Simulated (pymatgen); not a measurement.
# Diffraction lines of Mn₃Al

Mn₃Al is cubic, space group Fm3̄m (No. 225). The X-ray powder pattern was calculated from the crystal structure from 0° to 90° for Cu Kα radiation (1.5418 Å) (kinematic theory, neutral, spherical atoms, B factors of 1.3 to 1.9 Å²). Lines under 0.5 % of the strongest are left out. Each line is drawn as a peak 0.29° wide.

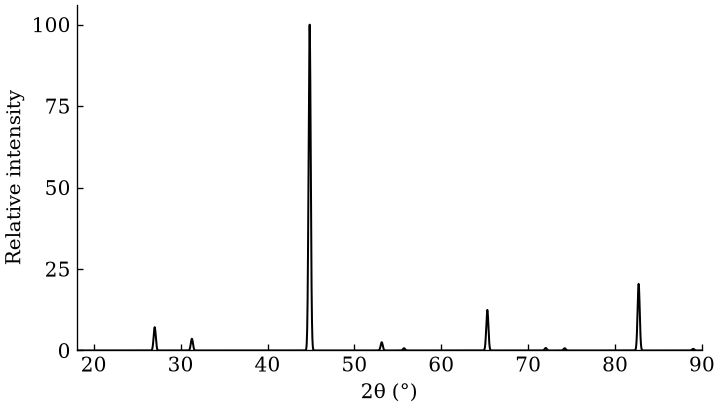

**Where would the line at 82.71° stand with Co Kα radiation (1.79026 Å)?** The spacing stays at 1.167 Å, so sin θ = 1.79026 / (2 × 1.167) = 0.7670 and 2θ = 100.2°.

**Which spacing of lattice planes gives the strongest line?** d = λ / (2 sin θ) = 1.5418 / (2 × sin 22.425°) = 2.021 Å; the planes are (220).

**The line at 82.71° is (422). How long is the edge of the cubic cell?** a = d√24 = 1.167 × 4.899 = 5.72 Å.

Cost of the run (pymatgen, X-ray powder pattern, Mn3Al): 2.3 s of wall time on 1 thread of Arm Neoverse N1, shared host.
